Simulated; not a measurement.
# The valence band of K2CdSe2O6 as photoemission sees it, part 3 of 3

Aim: the valence spectrum of K2CdSe2O6 from He I to hard X-rays, and which orbitals make each feature.

DFT, PBEsol, plane-wave PAW, default files, scalar-relativistic (the session's first sound run).

So far. Step 3 (With spin–orbit coupling): On this path the gap is indirect, 3.72 eV, with the valence top between H0 and L and the conduction bottom at Γ. The least direct gap is 4.06 eV. Step 4 (With r²SCAN): At this level the gap is 4.46 eV on the path.

### 5. With LDA

This step: DFT, LDA, plane-wave PAW, default files, scalar-relativistic.

The run is repeated with LDA on the same cell, to see how much the levels hang on the functional.

input.yaml

```yaml
crystal:
  lattice:
    - [2.84875, 1.6447265794, 6.3162]
    - [-2.84875, 1.6447265794, 6.3162]
    - [0.0, -3.2894531587, 6.3162]
  atoms:
    - { symbol: Cd, position: [0.0, 0.0, 0.0] }
    - { symbol: Se, position: [0.3760333333, 0.3760333333, 0.3760333333] }
    - { symbol: Se, position: [0.6239666667, 0.6239666667, 0.6239666667] }
    - { symbol: K, position: [0.1960733333, 0.1960733333, 0.1960733333] }
    - { symbol: K, position: [0.8039266667, 0.8039266667, 0.8039266667] }
    - { symbol: O, position: [0.25804, 0.25804, 0.72374] }
    - { symbol: O, position: [0.72374, 0.25804, 0.25804] }
    - { symbol: O, position: [0.25804, 0.72374, 0.25804] }
    - { symbol: O, position: [0.27626, 0.74196, 0.74196] }
    - { symbol: O, position: [0.74196, 0.74196, 0.27626] }
    - { symbol: O, position: [0.74196, 0.27626, 0.74196] }
kpoints:
  mp_grid: { grid: [6, 6, 6] }
  band_path:
    path:
      - [[0.0, 0.0, 0.0], [0.5, 0.5, 0.5], [0.788129, 0.211871, 0.5]]
      - [[0.5, -0.211871, 0.211871], [0.5, 0.0, 0.0], [0.0, 0.0, 0.0], [0.355936, -0.355936, 0.0]]
      - [[0.644064, 0.0, 0.355936], [0.5, 0.0, 0.5], [0.0, 0.0, 0.0]]
    npoints: 12
scf:
  occupations: { method: fermi_dirac, width: 0.02 }
  n_extra_bands: 26
hamiltonian:
  xc: lda
  pseudopotentials: { kind: paw }
output:
  forces: true
  stress: true
  dos:
    projected: true
    de: 0.05
    e_range: [-30, 12]
    nscf_kmesh: { grid: [8, 8, 8] }
  fatbands: true
```

Run with:

```bash
> dft run input.yaml --threads 2 --pin off --max-ram 6144MiB --backend cpu --events-out ev --progress --plain --runs-dir out
```

Numbers of over 12 decimals in the logs are rounded to 6 here.

Log:

```text
[...]
Crystal: 11 atoms, lattice volume = 177.564 Å³
Basis set: ecut = 420 eV, 3465 PW (Γ)
Bands: 79, of which v1, the nominal top of the filled ones, is band 53 counted from 1 (52 counted from 0)
Symmetry: 12 space group operations
[...]
k-points: 32 of 216
[...]
SCF iter   1: F=—  HF=-25207.615450 eV  |F-HF|=—  |Δ(HF+E_count)|=         —  Δρ=1.45e-2  dr2=3.29e-1  ethr=1.77e-3  ⟨swp⟩=6.1  Hψ=10738  notcnv=0  defer=264
[...]
SCF iter   7: F=-25207.527208 eV  HF=-25207.527208 eV  |F-HF|=4.06e-8  |Δ(HF+E_count)|=   1.36e-7  Δρ=6.58e-6  dr2=9.43e-8  ethr=9.43e-11  ⟨swp⟩=10.9  Hψ=14082  notcnv=0
SCF 1 converged in 7 iterations: F = -25207.527208 eV  dr2 = 9.43e-8
[...]
SCF converged after 7 iterations
Free energy (F): -25207.527208 eV
[...]
Internal energy: -25207.527208 eV  (E = F + TS)
E sigma→0 (E₀):  -25207.527208 eV
Fermi energy:    7.222954 eV
[...]
--- Forces (eV/Å), atoms counted from 1 ---
  atom   1  Cd     0.00000000     0.00000000    -0.00000000
  atom   2  Se     0.00000000    -0.00000000    -0.79184104
  atom   3  Se     0.00000000     0.00000000     0.79184104
  atom   4  K     -0.00000000    -0.00000000    -0.05070553
  atom   5  K      0.00000000     0.00000000     0.05070553
  atom   6  O      0.00000000    -0.59792565     0.20558163
  atom   7  O      0.51781880     0.29896283     0.20558163
  atom   8  O     -0.51781880     0.29896283     0.20558163
  atom   9  O     -0.51781880    -0.29896283    -0.20558163
  atom  10  O      0.00000000     0.59792565    -0.20558163
  atom  11  O      0.51781880    -0.29896283    -0.20558163
  max |Σ_I F_I| component: 1.11e-16 eV/Å
--- Stress (GPa, compression-positive) ---
       -1.540990       0.000000       0.000000
        0.000000      -1.540990      -0.000000
        0.000000      -0.000000      -2.406724
  P = ⅓ Tr σ = -1.8296 GPa (-18.296 kbar)
--- Band table (eV; the first three rows and the last of 32) ---
  k-point 0: bands = [... 49 lower, 4.9980, 4.9980, 5.0074, 5.0475, 9.0055, 10.0283, 10.0283, 10.6128, ... 22 higher]
  k-point 1: bands = [... 49 lower, 4.7954, 4.9109, 5.0113, 5.1563, 9.3130, 10.0243, 10.0333, 10.9286, ... 22 higher]
  k-point 2: bands = [... 49 lower, 4.7269, 4.8071, 5.0110, 5.2928, 9.6936, 10.0658, 10.5033, 11.4061, ... 22 higher]
  k-point 31: bands = [... 49 lower, 4.8899, 4.9158, 4.9987, 5.1054, 9.3682, 9.9481, 10.2233, 10.2233, ... 22 higher]
```

The job ended after 53 s (2 threads of Arm Neoverse V2, shared host; peak memory 0.83 GiB).

This step gave:

```
free energy                                    : -25207.5272 eV
Fermi energy                                   : 7.223 eV
pressure                                       : -1.830 GPa
gap on the k-mesh                              : 3.631 eV
share of occupied states in no projected shell : 0.0099 of the occupied states in the window
gap on the path                                : 3.630 eV
least direct gap on the path                   : 3.958 eV
valence top on path                            : 0.0011 eV
```

Electronic bands along the path, in eV, zero at the valence-band maximum; v1 is the highest filled band, c1 the lowest empty one:

| point | v4 | v3 | v2 | v1 | c1 | c2 | c3 | c4 |
| --- | --- | --- | --- | --- | --- | --- | --- | --- |
| Γ | -0.38 | -0.38 | -0.37 | -0.33 | 3.63 | 4.65 | 4.65 | 5.24 |
| T | -0.48 | -0.46 | -0.38 | -0.27 | 3.99 | 4.57 | 4.85 | 4.85 |
| H2 | -0.78 | -0.72 | -0.38 | -0.01 | 4.32 | 5.35 | 5.68 | 6.27 |
| jump to H0 | -0.78 | -0.72 | -0.38 | -0.01 | 4.32 | 5.35 | 5.68 | 6.27 |
| L | -0.70 | -0.49 | -0.36 | -0.03 | 4.47 | 4.73 | 5.48 | 6.26 |
| Γ | -0.38 | -0.38 | -0.37 | -0.33 | 3.63 | 4.65 | 4.65 | 5.24 |
| S0 | -0.79 | -0.73 | -0.38 | 0.00 | 4.29 | 5.42 | 5.64 | 6.29 |
| jump to S2 | -0.79 | -0.73 | -0.38 | 0.00 | 4.29 | 5.42 | 5.64 | 6.29 |
| F | -0.70 | -0.38 | -0.30 | -0.08 | 4.41 | 4.89 | 5.54 | 6.20 |
| Γ | -0.38 | -0.38 | -0.37 | -0.33 | 3.63 | 4.65 | 4.65 | 5.24 |

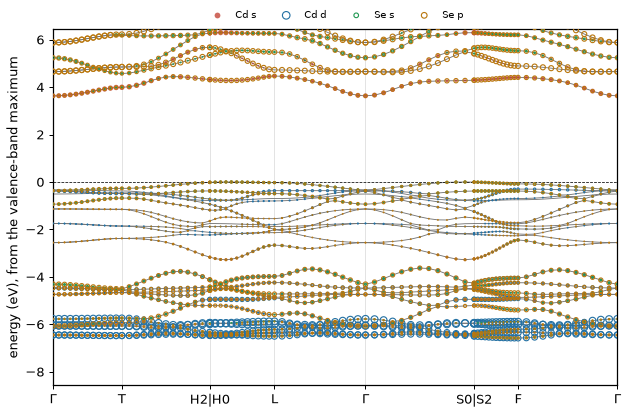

Electronic bands along the path; dots are coloured as in the legend, and their area grows with the weight.

The DOS has structure finer than the step of the table below, so its rows give means over 2.5 eV, whole bins alone (the curve runs from -28.1 to 12.7 eV). Peaks (eV: height): total -27.52: 35.7, -17.12: 45.2, -11.42: 38.1, -6.02: 28.7; O 2p -4.72: 12.3, -1.82: 17.3, -0.72: 19.1, -0.42: 17.2; K 3p -11.42: 36.5, -11.12: 26.9; Cd 4d -6.42: 17.1, -6.02: 25.0; Se 4p -17.12: 7.18, -4.72: 4.80, 4.88: 3.01, 6.18: 3.48.

* holds the states left over by the projection beside any projected weight of its own, shared among the starred shells. Table of DOS by E, zero at the valence-band maximum; means over each step; 7 of 12 lines; values in states/eV/cell:

| E (eV) | total | O 2p | K 3p | Cd 4d | Se 4p | O 2s | Se 4s |
| --- | --- | --- | --- | --- | --- | --- | --- |
| -22.5 | 0 | 0 | 0 | 0 | 0 | 0 | 0 |
| -20.0 | 1.60 | 0.129 | 0.00111 | 0.00264 | 0.0544 | 0.813 | 0.539 |
| -17.5 | 3.20 | 0.0614 | 0.00597 | 0.0130 | 0.507 | 2.55 | 7.2e-4 |
| -15.0 | 0 | 0 | 0 | 0 | 0 | 0 | 0 |
| -12.5 | 2.81 | 0.0621 | 2.68 | 0.00176 | 0.0120 | 0.0218 | 0.0286 |
| -10.0 | 3.59 | 0.337 | 2.05 | 0.0396 | 0.0556 | 0.543 | 0.527 |
| -7.5 | 1.77 | 0.348 | 0 | 1.25 | 0.132 | 0.0128 | 0.0127 |
| -5.0 | 6.89 | 2.66 | 0 | 2.46 | 1.14 | 0.360 | 0.0457 |
| -2.5 | 5.17 | 4.59 | 0 | 0.0931 | 0.153 | 0.0556 | 0.00744 |
| 0.0 | 4.57 | 3.89 | 0 | 0.136 | 0.218 | 0.00799 | 0.146 |
| 2.5 | 0.00528 | 1.9e-4 | 0 | 0 | 9.9e-4 | 9.7e-4 | 0 |
| 5.0 | 3.46 | 0.920 | 0 | 0.00165 | 1.23 | 0.239 | 0.0850 |
| 7.5 | 5.10 | 0.745 | 0 | 0.00268 | 0.844 | 0.114 | 0.161 |
| 10.0 | 8.01 | 0.294 | 0 | 0.00112 | 0.224 | 0.0265 | 0.0239 |

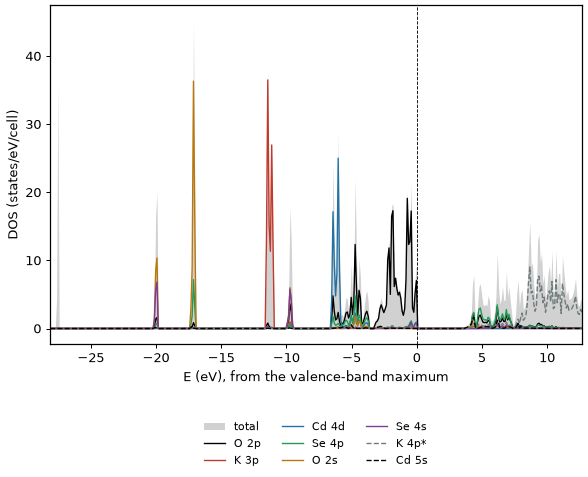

DOS against E.

Side by side:

| quantity | this run | base run | difference |
| --- | --- | --- | --- |
| gap on the path (eV) | 3.6296 | 3.7219 | -0.0923 |
| least direct gap on the path (eV) | 3.958 | 4.0645 | -0.106 |
| gap on the k-mesh (eV) | 3.6307 | 3.7233 | -0.0926 |

One result that differs is the least direct gap on the path, 3.96 eV against 4.06 eV.

At this level the gap is 3.63 eV on the path.

### 6. Other settings: basis.ecutwfc = "800 eV"

This step: DFT, PBEsol, plane-wave PAW, default files, scalar-relativistic; changed: basis.ecutwfc = "800 eV".

Some settings are changed to see whether the read-outs move.

Edit input.yaml of step 5 so:

```diff
@@ -19,8 +19,2 @@
   mp_grid: { grid: [6, 6, 6] }
-  band_path:
-    path:
-      - [[0.0, 0.0, 0.0], [0.5, 0.5, 0.5], [0.788129, 0.211871, 0.5]]
-      - [[0.5, -0.211871, 0.211871], [0.5, 0.0, 0.0], [0.0, 0.0, 0.0], [0.355936, -0.355936, 0.0]]
-      - [[0.644064, 0.0, 0.355936], [0.5, 0.0, 0.5], [0.0, 0.0, 0.0]]
-    npoints: 12
 scf:
@@ -29,3 +23,3 @@
 hamiltonian:
-  xc: lda
+  xc: pbesol
   pseudopotentials: { kind: paw }
@@ -39,2 +33,3 @@
     nscf_kmesh: { grid: [8, 8, 8] }
-  fatbands: true
+basis:
+  ecutwfc: "800 eV"
```

Log:

```text
[...]
Crystal: 11 atoms, lattice volume = 177.564 Å³
Basis set: ecut = 800 eV, 9089 PW (Γ), exchange–correlation on 144×144×144 points (8 copies of the dense FFT grid, shifted against one another)
Bands: 79, of which v1, the nominal top of the filled ones, is band 53 counted from 1 (52 counted from 0)
Symmetry: 12 space group operations
[...]
k-points: 32 of 216
[...]
SCF iter   1: F=—  HF=-25428.875616 eV  |F-HF|=—  |Δ(HF+E_count)|=         —  Δρ=1.16e-2  dr2=2.08e-1  ethr=1.77e-3  ⟨swp⟩=6.0  Hψ=10536  notcnv=0  defer=266
[...]
SCF iter   7: F=-25428.826566 eV  HF=-25428.826566 eV  |F-HF|=4.19e-8  |Δ(HF+E_count)|=   5.51e-7  Δρ=5.96e-6  dr2=6.19e-8  ethr=9.43e-11  ⟨swp⟩=11.1  Hψ=14353  notcnv=0
SCF 1 converged in 7 iterations: F = -25428.826566 eV  dr2 = 6.19e-8
[...]
SCF converged after 7 iterations
Free energy (F): -25428.826566 eV
[...]
Internal energy: -25428.826566 eV  (E = F + TS)
E sigma→0 (E₀):  -25428.826566 eV
Fermi energy:    7.543343 eV
[...]
--- Forces (eV/Å), atoms counted from 1 ---
  atom   1  Cd     0.00000000     0.00000000    -0.00000000
  atom   2  Se     0.00000000    -0.00000000    -1.13719066
  atom   3  Se     0.00000000     0.00000000     1.13719066
  atom   4  K     -0.00000000     0.00000000     0.01570482
  atom   5  K      0.00000000    -0.00000000    -0.01570482
  atom   6  O      0.00000000    -0.72796569     0.38062978
  atom   7  O      0.63043678     0.36398285     0.38062978
  atom   8  O     -0.63043678     0.36398285     0.38062978
  atom   9  O     -0.63043678    -0.36398285    -0.38062978
  atom  10  O      0.00000000     0.72796569    -0.38062978
  atom  11  O      0.63043678    -0.36398285    -0.38062978
  max |Σ_I F_I| component: 3.89e-16 eV/Å
--- Stress (GPa, compression-positive) ---
        2.121331       0.000000       0.000000
        0.000000       2.121331      -0.000000
        0.000000      -0.000000       0.912513
  P = ⅓ Tr σ = 1.7184 GPa (17.184 kbar)
--- Band table (eV; the first three rows and the last of 32) ---
  k-point 0: bands = [... 49 lower, 5.2606, 5.2606, 5.2858, 5.3068, 9.3721, 10.3406, 10.3406, 10.9592, ... 22 higher]
  k-point 1: bands = [... 49 lower, 5.0577, 5.1732, 5.2737, 5.4330, 9.6722, 10.3351, 10.3524, 11.2764, ... 22 higher]
  k-point 2: bands = [... 49 lower, 4.9916, 5.0956, 5.2750, 5.5689, 10.0245, 10.3719, 10.8457, 11.7553, ... 22 higher]
  k-point 31: bands = [... 49 lower, 5.1560, 5.1757, 5.2596, 5.3835, 9.7307, 10.3092, 10.5265, 10.5265, ... 22 higher]
```

Run time: 76 s. Hardware: 2 threads; peak memory 1.5 GiB.

This step gave:

```yaml
free_energy: -25428.8266 eV
fermi_energy: 7.543 eV
pressure: 1.718 GPa
gap_on_the_k_mesh: 3.724 eV
share_of_occupied_states_in_no_projected_shell: 0.0098 of the occupied states in the window
```

Maxima picked by a test of local sharpness, so broad peaks and shoulders can be missing; peaks within 0.45 eV of a curve's cut are left out. Valence peaks, by row:

| photon energy (eV) | binding energy (eV) | height (% of the maximum within 13 eV) | main shell | its share (%) |
| --- | --- | --- | --- | --- |
| 21.2 | 6.15 | 43.1 | Cd 4d | 52.03 |
| 21.2 | 4.7 | 58.05 | O 2p | 71.51 |
| 21.2 | 1.9 | 92.17 | O 2p | 97.74 |
| 21.2 | 0.6003 | 100 | O 2p | 95.32 |
| 40.8 | 17.35 | 7.122 | O 2s | 80.23 |
| 40.8 | 11.4 | 7.824 | K 3p | 75 |
| 40.8 | 9.8 | 8.57 | O 2p | 48.98 |
| 40.8 | 6.15 | 100 | Cd 4d | 89.38 |
| 40.8 | 4.8 | 45.65 | O 2p | 55.79 |
| 40.8 | 1.9 | 58.8 | O 2p | 95.25 |
| 40.8 | 0.6003 | 64.68 | O 2p | 91.6 |
| 1487 | 20.1 | 11.87 | O 2s | 56.32 |
| 1487 | 17.35 | 23.88 | O 2s | 83.61 |
| 1487 | 11.4 | 39.73 | K 3p | 93.98 |
| 1487 | 9.85 | 18.45 | Se 4s | 34.15 |
| 1487 | 6.15 | 100 | Cd 4d | 95.13 |
| 1487 | 1.9 | 7.552 | O 2p | 43.77 |
| 1487 | 0.5003 | 13.21 | Cd 4d | 41.16 |
| 5415 | 20.1 | 28.4 | Se 4s | 60.16 |
| 5415 | 17.35 | 35.98 | O 2s | 78.58 |
| 5415 | 11.4 | 39.04 | K 3p | 86.57 |
| 5415 | 9.8 | 40.28 | Se 4s | 64.22 |
| 5415 | 6.15 | 100 | Cd 4d | 90.79 |
| 5415 | 4.85 | 39.08 | Cd 4d | 48.7 |
| 5415 | 0.4003 | 19.94 | Se 4s | 44.82 |

Spectra as before, but with a recipe of its own (widths, and in some runs the light), which changes peak heights and what is resolved: Gaussian 0.6 eV, Lorentzian 0.2 eV plus 0.05 times the binding energy, unpolarised light, analyser at 54.7°, Fermi edge at 77 K; some photon energies differ too.

The two runs compared:

| quantity | this run | base run | difference |
| --- | --- | --- | --- |
| gap on the k-mesh (eV) | 3.7237 | 3.7233 | 4.2e-4 |

The gap on the k-mesh moves by 0.00 eV at most against the base run, so this change doesn't matter for them.

### 7. Summary of results

| Item | Value |
| --- | --- |
| least gap on the mesh and the path | 3.72 eV |
| strongest listed peak within 13 eV of the zero, at 1486.7 eV | 6.2 eV binding, mostly Cd 4d |
| strongest listed peak within 13 eV of the zero, at 21.2 eV | 0.6 eV binding, mostly O 2p |
| Cd 4d centre of the filled part | -5.79 eV (10.0 states an atom) |
| PBEsol (57 s on 2 threads) | gap 3.72 eV, highest Al Kα peak within 13 eV at 6.2 eV (Cd 4d) |
| spin–orbit (16 min on 2 threads) | gap 3.72 eV, highest Al Kα peak within 13 eV at 5.9 eV (Cd 4d) |
| r²SCAN (98 s on 2 threads) | gap 4.46 eV, highest Al Kα peak within 13 eV at 6.4 eV (Cd 4d) |
| LDA (53 s on 2 threads) | gap 3.63 eV, highest Al Kα peak within 13 eV at 6.0 eV (Cd 4d) |
| other settings (76 s on 2 threads) | gap 3.72 eV, highest Al Kα peak within 13 eV at 6.2 eV (Cd 4d) |

What this shows: K2CdSe2O6 is an insulator or semiconductor at the base level (gap 3.72 eV), and its valence spectrum changes with photon energy as the shells' cross sections do. At 1486.7 eV the valence spectrum has its highest listed peaks within 13 eV at 6.2 eV (Cd 4d) and 11.4 eV (K 3p). The shell named is the one with most of the intensity, cross sections included, not always the one with most states there. In the main run, from 1486.7 eV towards hard X-rays the Se 4s share grows by 14 points, as its cross section falls more slowly with photon energy than those of the shells it gains on. With spin-orbit coupling on, the gap on the path stays within 0.02 eV. With r²SCAN, the gap on the path moves from 3.72 to 4.46 eV. With LDA, the gap on the path moves from 3.72 to 3.63 eV. At 21.2 eV the area is led by O 2p (81 %), at 5414.7 eV by Cd 4d (23 %). These are Kohn–Sham levels; self-energy shifts and satellites are missing. Semilocal functionals underbind filled localised shells, so the Cd 4d peak should lie deeper in a measurement, and spin–orbit coupling splits d and f lines of heavy atoms. Each run has its own recipe for the spectra (widths, photon energies, in some runs the light), so peak heights and places can differ between runs for that reason too. Semilocal Kohn–Sham gaps are too small as a rule.

[Logs are printed without paths, hosts, clocks, repeated set-up lines and the standing remarks that a program may print on its own settings, such as how far it seeks lower states.]

[Hosts, paths, dates, database ids (printed as entryN), source tags and the programs' standing remarks are cut or masked in the printed files.]

[Maps of the electrostatic potential energy from the program leave out the sawtooth potential of an applied field or a dipole correction, so their vacuum need not be flat; work functions include it.]

[Peak lists hold at most the 14 tallest peaks of each spectrum; further lines can be left out.]
